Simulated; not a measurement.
# AlH4O2Si radical: one molecule under many settings

Aim: run AlH4O2Si radical under a spread of inputs, and see what each costs and gives.

The runs use an electronic-structure code, Gaussian basis; the settings change from run to run.

## 1. The molecule

An earlier PBE0-D4 in a triple-zeta def2 set relaxation fixed the geometry.

SMILES `[OH][Al][O][SiH3]`, 8 atoms, charge 0, spin multiplicity 2.

Atoms are counted from 1 here; the program's logs count them from 0.

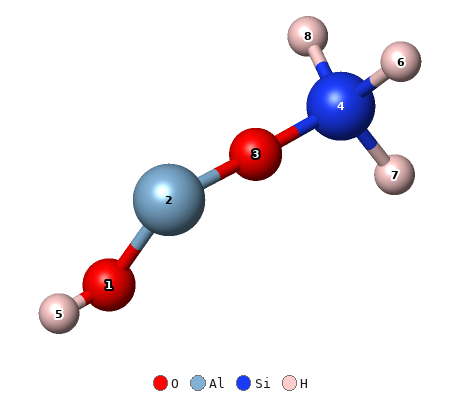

The structure; oxygen red, aluminium light blue, silicon blue, hydrogen pink; atoms are numbered from 1 in the order of the file.

Coordinates:

```csv
atom,x (Å),y (Å),z (Å)
O1,0.8919,1.6822,-2.0550
Al2,1.0242,1.3834,-0.3874
O3,0.1579,0.0973,0.2594
Si4,-0.6455,-1.1169,0.9808
H5,1.3595,2.3993,-2.4820
H6,-0.7756,-0.8549,2.4396
H7,-2.0068,-1.2499,0.3980
H8,0.0866,-2.3974,0.7909
```

## 2. wB97M-V/def2-mTZVPP

Set apart from the defaults: restricted open-shell orbitals, a point charge of 0.50 e beside it.

Contents of in.yaml:

```yaml
crystal:
  periodic: [false, false, false]
  atoms:
    - {symbol: O, position_ang: [0.891892, 1.682167, -2.054965]}
    - {symbol: Al, position_ang: [1.024227, 1.383362, -0.387415]}
    - {symbol: O, position_ang: [0.157941, 0.097265, 0.259365]}
    - {symbol: Si, position_ang: [-0.645532, -1.116928, 0.980814]}
    - {symbol: H, position_ang: [1.359484, 2.399288, -2.481999]}
    - {symbol: H, position_ang: [-0.775604, -0.854910, 2.439647]}
    - {symbol: H, position_ang: [-2.006769, -1.249866, 0.397978]}
    - {symbol: H, position_ang: [0.086560, -2.397378, 0.790874]}
basis:
  gaussian: {orbitals: def2-mTZVPP, point_charges: [{charge: 0.50, position_ang: [5.846, -0.141, 0.244]}]}
magnetization: {spin_polarized: false, initial_magnetization: 1}
hamiltonian: {xc: {name: wB97M-V}}
output: {forces: true}
```

On the command line:

```
> dft run in.yaml --threads 4 --pin off --events-out ev --progress --plain --max-ram 10444MiB
```

Log, cut to the lines that bear on the results:

```text
Functional definition: wB97M-V
  name "wB97M-V"
  cite "Mardirossian & Head-Gordon, J. Chem. Phys. 144, 214110 (2016) doi:10.1063/1.4952647"
  cite "Becke, J. Chem. Phys. 107, 8554 (1997) doi:10.1063/1.475007"
  cite "Vydrov & Van Voorhis, J. Chem. Phys. 133, 244103 (2010) doi:10.1063/1.3521275"
  # Of w^i u^j: cxij and so on, Table III.
[...]
  gx(w, u) = 1 - cx + cx01*u + cx10*w
  gss(w, u) = css00 + css04*u^4 + css10*w + css20*w^2 + css43*w^4*u^3
  gos(w, u) = cos00 + cos10*w + (cos20 + cos21*u)*w^2 + (cos60 + cos61*u)*w^6
[...]
      + integral(e_c_pw_mod_opposite_spin*gos(b97_w_opposite, b97_u_opposite)) + vv10(b, c)
1009 factors; their error is unknown
320 factors; integrals over basis functions are off by at most 8.3e-6 eV
[...]
mean field -18636.08535209 eV, -684.8635046970 hartree, gradient 5.2e-5 eV, S^2 0.750000; 0 other end points of the search recorded, 0 dependent functions left out
[...]
reference -18636.08540305 eV, -684.8635065695 hartree; 24, 23 occupied and 93, 94 virtual orbitals, 1009 factors
Total energy: -18636.08540305 eV, -684.8635065695 hartree
Atom 0 at     0.891892     1.682167    -2.054965 Å, force     0.001675    -0.024423    -0.154482 eV/Å
Atom 1 at     1.024227     1.383362    -0.387415 Å, force     0.046202     0.057046     0.150149 eV/Å
Atom 2 at     0.157941     0.097265     0.259365 Å, force     0.186899     0.185999    -0.110328 eV/Å
Atom 3 at    -0.645532    -1.116928     0.980814 Å, force    -0.470964    -0.510871     0.333554 eV/Å
Atom 4 at     1.359484     2.399288    -2.481999 Å, force     0.025998     0.126866    -0.110839 eV/Å
Atom 5 at    -0.775604    -0.854910     2.439647 Å, force     0.049927    -0.017298    -0.180043 eV/Å
Atom 6 at    -2.006769    -1.249866     0.397978 Å, force     0.195079     0.028738     0.060607 eV/Å
Atom 7 at     0.086560    -2.397378     0.790874 Å, force    -0.039943     0.163579     0.008222 eV/Å
Dipole moment:     0.114061     0.325424     0.042914 e Å
```

It took 3 s on 4 threads of Intel Xeon 6975P-C, shared host; peak memory 0.5 GiB.

Largest force 0.771 eV/Å, dipole 1.67 D.

## 3. BHLYP/def2-mTZVP

Set apart from the defaults: restricted open-shell orbitals, D3(BJ) dispersion.

Edit in.yaml of step 2 so:

```diff
@@ -12,5 +12,5 @@
 basis:
-  gaussian: {orbitals: def2-mTZVPP, point_charges: [{charge: 0.50, position_ang: [5.846, -0.141, 0.244]}]}
+  gaussian: {orbitals: def2-mTZVP}
 magnetization: {spin_polarized: false, initial_magnetization: 1}
-hamiltonian: {xc: {name: wB97M-V}}
+hamiltonian: {xc: {name: BHLYP}, dispersion: d3bj}
 output: {forces: true}
```

Launched as before.

Log, cut to the lines that bear on the results:

```text
Functional definition: BHLYP
  name "BHLYP"
  cite "Becke, J. Chem. Phys. 98, 1372 (1993) doi:10.1063/1.464304"
  cite "Becke, Phys. Rev. A 38, 3098 (1988) doi:10.1103/PhysRevA.38.3098"
  cite "Lee, Yang & Parr, Phys. Rev. B 37, 785 (1988) doi:10.1103/PhysRevB.37.785"
[...]
941 factors; integrals over basis functions are off by at most 9.9e-4 eV
[...]
mean field -18636.47285817 eV, -684.8777452827 hartree, gradient 6.7e-5 eV, S^2 0.750000; 0 other end points of the search recorded, 0 dependent functions left out
[...]
reference -18636.47303888 eV, -684.8777519238 hartree; 24, 23 occupied and 80, 81 virtual orbitals, 941 factors
Total energy: -18636.69672133 eV, -684.8859721021 hartree
Atom 0 at     0.891892     1.682167    -2.054965 Å, force     0.146748     0.170460     0.062262 eV/Å
Atom 1 at     1.024227     1.383362    -0.387415 Å, force    -0.110909    -0.124664    -0.052459 eV/Å
Atom 2 at     0.157941     0.097265     0.259365 Å, force     0.007301     0.009501    -0.011073 eV/Å
Atom 3 at    -0.645532    -1.116928     0.980814 Å, force    -0.029717    -0.043193     0.012173 eV/Å
Atom 4 at     1.359484     2.399288    -2.481999 Å, force    -0.134712    -0.197126     0.087472 eV/Å
Atom 5 at    -0.775604    -0.854910     2.439647 Å, force     0.019653    -0.052115    -0.253869 eV/Å
Atom 6 at    -2.006769    -1.249866     0.397978 Å, force     0.236656     0.015032     0.113511 eV/Å
Atom 7 at     0.086560    -2.397378     0.790874 Å, force    -0.135021     0.222105     0.041983 eV/Å
Dipole moment:     0.266828     0.325602     0.059471 e Å
```

It took 1.1 s on 4 threads of Intel Xeon 6975P-C, shared host; peak memory 0.25 GiB.

Largest force 0.263 eV/Å, dipole 2.04 D.

## 4. BCCD(T)/6-31G

This run has high accuracy.

Edit in.yaml of step 3 so:

```diff
@@ -12,5 +12,6 @@
 basis:
-  gaussian: {orbitals: def2-mTZVP}
-magnetization: {spin_polarized: false, initial_magnetization: 1}
-hamiltonian: {xc: {name: BHLYP}, dispersion: d3bj}
-output: {forces: true}
+  gaussian: {orbitals: 6-31G}
+magnetization: {spin_polarized: true, initial_magnetization: 1}
+hamiltonian: {xc: {name: HF}}
+correlation: {method: bccd_t}
+accuracy: high
```

Same command.

Log, cut to the lines that bear on the results:

```text
Functional definition: HF
  name "HF"
  cite "Fock, Z. Phys. 61, 126 (1930) doi:10.1007/BF01340294"
  parent pbe
[...]
1200 factors; integrals over basis functions are off by at most 5.2e-9 eV
[...]
mean field -18581.74308649 eV, -682.8664632705 hartree, gradient 3.1e-8 eV, S^2 0.752981; 0 other end points of the search recorded, 0 dependent functions left out
12 core orbitals not correlated: weight in the atoms' cores, before any rotation towards them, 1.000 or more for the frozen orbitals, at most 0.000 for the correlated occupied ones
reference -18581.74308649 eV, -682.8664632705 hartree; 12, 11 occupied and 28, 29 virtual orbitals, 1200 factors
second order -8.74135474 eV of doubles, -0.00000000 eV of singles
cycle   1  -8.81522000 eV  change   -7.4e-2 eV  update   1.1e-1
[...]
cycle  23  -9.25810532 eV  change    1.2e-9 eV  update   1.9e-9
perturbative correction -0.20600191 eV, -0.0075704306 hartree
Total energy: -18591.20719372 eV, -683.2142627962 hartree
```

It took 1.7 s on 4 threads of Intel Xeon 6975P-C, shared host; peak memory 0.29 GiB.

⟨S²⟩ 0.753.

## 5. PBE-QIDH/aug-cc-pVDZ

Set apart from the defaults: high accuracy.

Edit in.yaml of step 4 so:

```diff
@@ -12,6 +12,6 @@
 basis:
-  gaussian: {orbitals: 6-31G}
+  gaussian: {orbitals: aug-cc-pVDZ}
 magnetization: {spin_polarized: true, initial_magnetization: 1}
-hamiltonian: {xc: {name: HF}}
-correlation: {method: bccd_t}
+hamiltonian: {xc: {name: PBE-QIDH}}
 accuracy: high
+output: {forces: true}
```

The command is unchanged.

Log, cut to the lines that bear on the results:

```text
Functional definition: PBE-QIDH
  name "PBE-QIDH"
  cite "Brémond, Sancho-García, Pérez-Jiménez & Adamo, J. Chem. Phys. 141, 031101 (2014) doi:10.1063/1.4890314"
  cite "Perdew, Burke & Ernzerhof, Phys. Rev. Lett. 77, 3865 (1996) doi:10.1103/PhysRevLett.77.3865"
[...]
2699 factors; integrals over basis functions are off by at most 3.6e-9 eV
[...]
mean field -18614.01579992 eV, -684.0524636140 hartree, gradient 7.9e-8 eV, S^2 0.752176; 0 other end points of the search recorded, 0 dependent functions left out
12 core orbitals not correlated: weight in the atoms' cores, before any rotation towards them, 1.000 or more for the frozen orbitals, at most 0.000 for the correlated occupied ones
reference -18614.01580337 eV, -684.0524637408 hartree; 12, 11 occupied and 112, 113 virtual orbitals, 2699 factors
second order -17.07604126 eV of doubles, -0.00000000 eV of singles
[...]
Total energy: -18619.70781712 eV, -684.2616413880 hartree
Atom 0 at     0.891892     1.682167    -2.054965 Å, force    -0.006039     0.199734    -0.744341 eV/Å
Atom 1 at     1.024227     1.383362    -0.387415 Å, force     0.527176     0.558348     0.408829 eV/Å
Atom 2 at     0.157941     0.097265     0.259365 Å, force     0.253806     0.407270    -0.341454 eV/Å
Atom 3 at    -0.645532    -1.116928     0.980814 Å, force    -0.706491    -1.066987     0.635823 eV/Å
Atom 4 at     1.359484     2.399288    -2.481999 Å, force    -0.060795    -0.086327     0.030907 eV/Å
Atom 5 at    -0.775604    -0.854910     2.439647 Å, force     0.001909     0.019141     0.050591 eV/Å
Atom 6 at    -2.006769    -1.249866     0.397978 Å, force    -0.045027     0.005513    -0.027215 eV/Å
Atom 7 at     0.086560    -2.397378     0.790874 Å, force     0.035461    -0.036692    -0.013140 eV/Å
Dipole moment:     0.241652     0.297703     0.037093 e Å
```

Wall time 14 s (4 threads of Intel Xeon 6975P-C, shared host); peak memory 1.1 GiB.

Largest force 1.429 eV/Å, dipole 1.85 D, ⟨S²⟩ 0.752.

## 6. PBE-QIDH/cc-pVDZ

Options: high accuracy, the search for lower states set to full.

Edit in.yaml of step 5 so:

```diff
@@ -12,3 +12,3 @@
 basis:
-  gaussian: {orbitals: aug-cc-pVDZ}
+  gaussian: {orbitals: cc-pVDZ}
 magnetization: {spin_polarized: true, initial_magnetization: 1}
@@ -16,2 +16,3 @@
 accuracy: high
+scf: {lower_state_search: full}
 output: {forces: true}
```

Launched as before.

Log, cut to the lines that bear on the results:

```text
Functional definition: PBE-QIDH
  name "PBE-QIDH"
  cite "Brémond, Sancho-García, Pérez-Jiménez & Adamo, J. Chem. Phys. 141, 031101 (2014) doi:10.1063/1.4890314"
  cite "Perdew, Burke & Ernzerhof, Phys. Rev. Lett. 77, 3865 (1996) doi:10.1103/PhysRevLett.77.3865"
[...]
1886 factors; integrals over basis functions are off by at most 3.6e-9 eV
[...]
mean field -18613.42108882 eV, -684.0306083841 hartree, gradient 6.3e-8 eV, S^2 0.752380; 2 other end points of the search recorded, 0 dependent functions left out
12 core orbitals not correlated: weight in the atoms' cores, before any rotation towards them, 1.000 or more for the frozen orbitals, at most 0.000 for the correlated occupied ones
reference -18613.42109005 eV, -684.0306084294 hartree; 12, 11 occupied and 60, 61 virtual orbitals, 1886 factors
second order -15.89885469 eV of doubles, -0.00000000 eV of singles
[...]
Total energy: -18618.72070828 eV, -684.2253658071 hartree
Atom 0 at     0.891892     1.682167    -2.054965 Å, force    -0.082666     0.123554    -0.820234 eV/Å
Atom 1 at     1.024227     1.383362    -0.387415 Å, force     0.606629     0.651751     0.444401 eV/Å
Atom 2 at     0.157941     0.097265     0.259365 Å, force     0.152439     0.237988    -0.214529 eV/Å
Atom 3 at    -0.645532    -1.116928     0.980814 Å, force    -0.635608    -0.951446     0.547334 eV/Å
Atom 4 at     1.359484     2.399288    -2.481999 Å, force     0.008004     0.012577    -0.009498 eV/Å
Atom 5 at    -0.775604    -0.854910     2.439647 Å, force    -0.011380    -0.003442     0.057382 eV/Å
Atom 6 at    -2.006769    -1.249866     0.397978 Å, force    -0.056038    -0.017237    -0.008224 eV/Å
Atom 7 at     0.086560    -2.397378     0.790874 Å, force     0.018619    -0.053745     0.003367 eV/Å
Dipole moment:     0.254577     0.320423     0.018406 e Å
```

It took 7.5 s on 4 threads of Intel Xeon 6975P-C, shared host; peak memory 0.49 GiB.

Largest force 1.268 eV/Å, dipole 1.97 D, ⟨S²⟩ 0.752.

[end of part 1 of 2]
